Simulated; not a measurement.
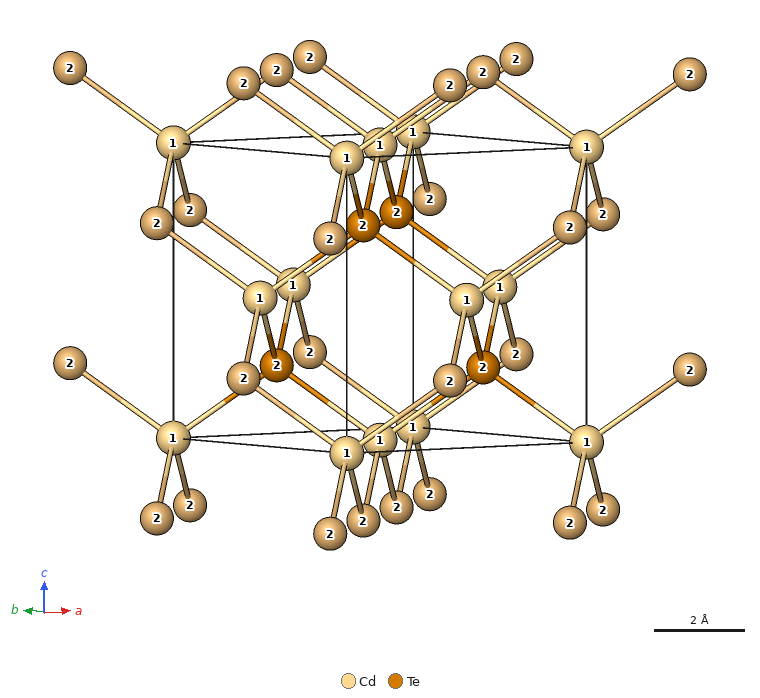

*The structure as given in the input (ball-and-stick view of the cell 4 times as large as that of the calculation, set on its symmetry axes, seen at an oblique angle; neighbours outside the cell are drawn fainter; atoms are numbered from 1 in the order of the input). An atom can appear more than once, as a periodic image.*

# CdTe: single-point calculation

System: CdTe (2 atoms in the cell).
Method: DFT, PBE, plane waves, PAW, no spin polarisation.

The structure derives from a Materials Project entry. Figures and captions count atoms from 1; the log counts them from 0 in places.

## Input
```yaml
crystal:
  lattice:
    - [0.0, 3.3096311553, 3.3096311553]
    - [3.3096311553, 0.0, 3.3096311553]
    - [3.3096311553, 3.3096311553, 0.0]
  atoms:
    - { symbol: Cd, position: [0.0, 0.0, 0.0] }
    - { symbol: Te, position: [0.25, 0.25, 0.25] }
basis:
  ecutwfc: 420
  precision: f64
kpoints:
  mp_grid: { grid: [8, 8, 8] }
hamiltonian:
  xc: pbe
scf:
  occupations: { method: gaussian, width: 0.02 }
  eigensolver: { kind: davidson }
output:
  forces: true
  eigenvalues: true
  stress: true
```

Command:
```bash
dft run input.yaml --threads 4 --pin off --max-ram 10240MiB --backend cpu --events-out ev --progress --plain --runs-dir out
```

## Output
```
Engine: dft, x86_64-unknown-linux-gnu
Pseudopotentials: kind: paw
Pseudopotential: Cd, paw, valence charge 20, recommended cutoff 420 eV (normal), Cd.paw
Pseudopotential: Te, paw, valence charge 16, recommended cutoff 420 eV (normal), Te.paw
Functional definition: PBE
  parameter kappa = 0.804
  parameter beta = 0.06672455060314922
  exchange = pbe_x(kappa = kappa, mu = beta*pi^2/3)
  correlation = pbe_c(beta = beta)
Crystal: 2 atoms, lattice volume = 72.505 Å³
Basis set: ecut = 420 eV, 1411 PW (Γ), exchange–correlation on 64×64×64 points (8 copies of the dense FFT grid, shifted against one another)
Bands: 22, of which v1, the nominal top of the filled ones, is band 18 counted from 1 (17 counted from 0)
Symmetry: 24 space group operations
Space group: F-43m (ITA 216), of the structure as read, at distance tolerance 4.2e-5 Å
k-points: 29 of 512 (time reversal used)
Non-local potential: Cd, projectors of the file, l = 0: 3, l = 1: 2, l = 2: 2, l = 3: 1
Non-local potential: Te, projectors of the file, l = 0: 2, l = 1: 2, l = 2: 2, l = 3: 2
PAW form: soft (Blöchl's): semilocal exchange-correlation on the pseudo side does not see the compensation charge
PAW one-centre angular grid: Cd, 590 points (default); XC on 64 Gauss nodes
PAW one-centre angular grid: Te, 590 points (default); XC on 64 Gauss nodes
Initial density: superposition of atomic densities (neutral atoms: chi_scale 0, normalization atom), corrected by the library's trained network
Initial wavefunctions: pseudopotential atomic-orbital guess
Functional: x = pbe(κ = 0.804, μ = 0.2195149727645171), c = pbe(β = 0.06672455060314922)
SCF iter   1: F=—  HF=-15235.339132 eV  |F-HF|=—  |Δ(HF+E_count)|=         —  Δρ=1.49e-3  dr2=4.20e-3  ethr=1.77e-3  ⟨swp⟩=8.2  Hψ=2716  notcnv=0
preconditioner: auto → none  [insulator: Δε(μ)=0.558 eV  Ē_g=11.164 eV  σ=0.020 eV  W_gap=1.00  n_scr=14 (ndim 8)  ℏωp=18.5 eV  f_vac=0.207  D(μ)=0.00/eV (n_scr^D=0)  ε∞_Penn≈3.7]
iter 2 solved again at ethr=6.61e-7 eV; its pass at ethr=1.17e-5 eV (dr2=2.38e-4 eV) is discarded
SCF iter   2: F=—  HF=-15235.338604 eV  |F-HF|=—  |Δ(HF+E_count)|=   5.28e-4  Δρ=5.34e-4  dr2=2.39e-4  ethr=6.61e-7  ⟨swp⟩=3.1  Hψ=3067  notcnv=0  defer=2
SCF iter   3: F=—  HF=-15235.338631 eV  |F-HF|=—  |Δ(HF+E_count)|=   2.70e-5  Δρ=2.01e-4  dr2=3.23e-5  ethr=6.61e-7  ⟨swp⟩=3.9  Hψ=1447  notcnv=0
automatic band count: iteration 3 solves 21 bands in place of 22: the levels show a gap, and the empty bands left out lie too high to hold charge; the band table lists the bands solved (type scf.n_extra_bands for more)
SCF iter   4: F=—  HF=-15235.338677 eV  |F-HF|=—  |Δ(HF+E_count)|=   4.56e-5  Δρ=8.77e-5  dr2=6.82e-6  ethr=8.97e-8  ⟨swp⟩=3.0  Hψ=1401  notcnv=0
SCF iter   5: F=—  HF=-15235.338691 eV  |F-HF|=—  |Δ(HF+E_count)|=   1.40e-5  Δρ=2.09e-5  dr2=3.23e-7  ethr=1.90e-8  ⟨swp⟩=3.0  Hψ=1293  notcnv=0
SCF iter   6: F=-15235.338693 eV  HF=-15235.338693 eV  |F-HF|=4.79e-8  |Δ(HF+E_count)|=   2.00e-6  Δρ=6.41e-6  dr2=1.80e-8  ethr=8.98e-10  ⟨swp⟩=4.1  Hψ=1628  notcnv=0
SCF 1 converged in 6 iterations: F = -15235.338693 eV  dr2 = 1.80e-8
  Residual-converged pass: ⟨swp⟩=3.3  Hψ=1358  notcnv=0  max |occ|·‖R‖ = 6.4e-6 eV (tolerance 6.7e-6 eV)  dr2=1.83e-8  dr2_onsite=5.97e-9  max |Δocc| = 4.3e-98
  greatest PAW one-centre occupation: 1.000 electrons in one spin orbital (limit 2), on the Cd atom at site 0 (counted from 0), in its partial waves of l = 0
```

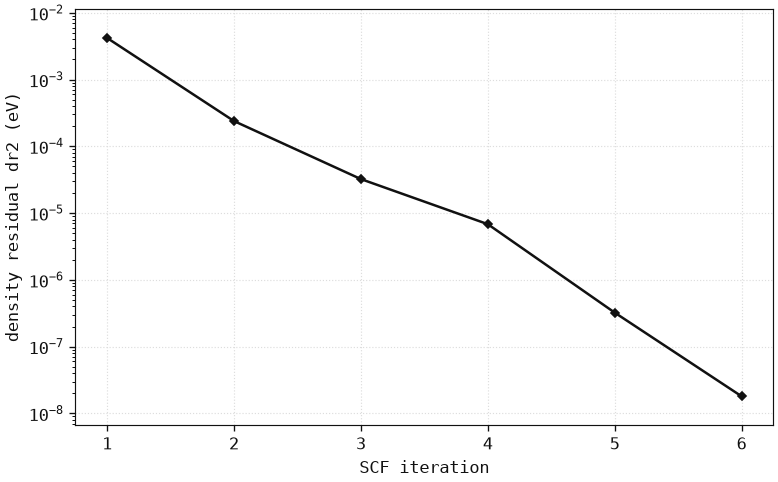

*Convergence of the self-consistent field: density residual dr2 against the SCF iteration.*

The residual falls at every step.

```
SCF converged after 6 iterations
Free energy (F): -15235.338693 eV
Harris-Foulkes:  -15235.338693 eV  (|F-HF|=4.79e-8)
Internal energy: -15235.338693 eV  (E = F + TS)
E sigma→0 (E₀):  -15235.338693 eV
Fermi energy:    6.888190 eV
--- Per-component energies (eV) ---
  E_band       = -815.318081
  E_kinetic    = 684.545183
  E_local      = -5556.606688  (includes V_loc(G=0)·N_el)
  E_nonlocal   = -276.744352
  E_hartree    = 2789.683011
  E_xc         = -300.455111
  E_vxc        = -324.980757  (∫ρ·V_xc dr)
  E_paw        = -8746.041160  (= ΣΔE_a)
  E_vpaw       = -920.896923  (= ΣTr[D̂ρ^β])
  E_aug_tail   = -0.000160  (compensation charges beyond the density's cutoff)
  E_ewald      = -3829.719414
  E_smearing   = -0.000000  (= −TS)
  E_closure    = -0.000000  (closes the sum)
  Σ components = -15235.338693   (vs F -15235.338693, Δ=0.00e0)
--- Forces (eV/Å), atoms counted from 1 ---
  atom   1  Cd     0.00000000    -0.00000000     0.00000000
  atom   2  Te    -0.00000000     0.00000000     0.00000000
  max |Σ_I F_I| component: 9.48e-17 eV/Å
--- Stress (GPa, compression-positive) ---
       -0.015443      -0.000000      -0.000000
       -0.000000      -0.015443       0.000000
       -0.000000       0.000000      -0.015443
  P = ⅓ Tr σ = -0.0154 GPa (-0.154 kbar)
--- Band table (eV; the first three rows and the last of 29) ---
  k-point 0: bands = ["-95.3812", "-56.4434", "-56.4434", "-56.4434", "-29.2935", "-29.2935", "-29.2935", "-29.2876", "-29.2876", "-4.2356", "-1.4847", "-1.4847", "-1.4847", "-1.2678", "-1.2678", "6.5958", "6.5958", "6.5958", "7.1798", "11.2495", "11.2495"]
  k-point 1: bands = ["-95.3812", "-56.4434", "-56.4434", "-56.4434", "-29.2935", "-29.2935", "-29.2935", "-29.2876", "-29.2876", "-4.1854", "-1.4755", "-1.4755", "-1.4423", "-1.2684", "-1.2684", "5.4159", "6.4762", "6.4762", "8.0762", "11.1970", "11.4428"]
  k-point 2: bands = ["-95.3812", "-56.4434", "-56.4434", "-56.4434", "-29.2935", "-29.2934", "-29.2934", "-29.2875", "-29.2875", "-4.0640", "-1.4550", "-1.4550", "-1.3050", "-1.2679", "-1.2679", "4.0371", "6.2199", "6.2199", "8.4770", "11.7618", "11.7618"]
  k-point 28: bands = ["-95.3812", "-56.4434", "-56.4434", "-56.4434", "-29.2935", "-29.2934", "-29.2931", "-29.2876", "-29.2874", "-3.7930", "-1.3835", "-1.3762", "-1.2914", "-1.2663", "-0.7831", "2.7097", "4.5190", "4.6581", "10.6277", "11.2990", "12.0846"]
```

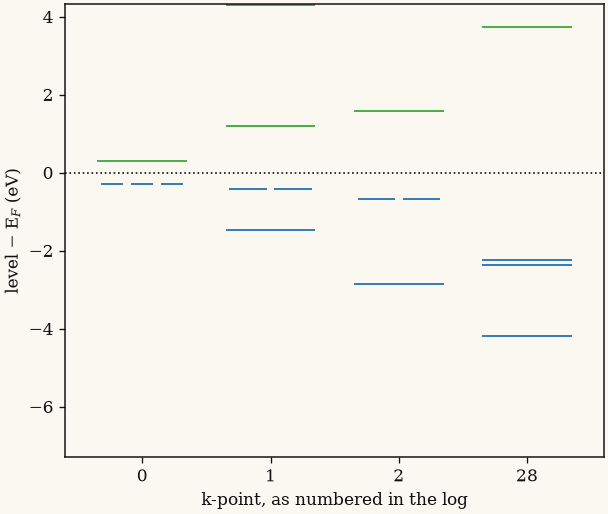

*Kohn–Sham levels near the Fermi level (dotted) at the few k-points that the log prints; levels within 0.02 eV of each other stand side by side.*

Among these points the highest filled and lowest empty levels are 0.58 eV apart, which is the gap on the mesh.

## Summary

- outcome: converged
- space group (tolerance 0.01 Å): F-43m (216)
- electrons treated: 36
- free energy: −15235.3387 eV
- Fermi energy: 6.888 eV
- gap on the k-point mesh: 0.58 eV
- pressure: −0.02 GPa
- largest force (length of the vector): under 0.001 eV/Å
- hardware: 4 threads of Intel Xeon @ 2.50GHz (Skylake/Cascade Lake), 32 GiB of memory available, shared host
- wall time: 1.7 s (CPU time 6 s)
- peak memory: 0.45 GiB

Settings chosen away from the usual ones: scf.eigensolver.kind set to davidson; basis.precision set to f64.
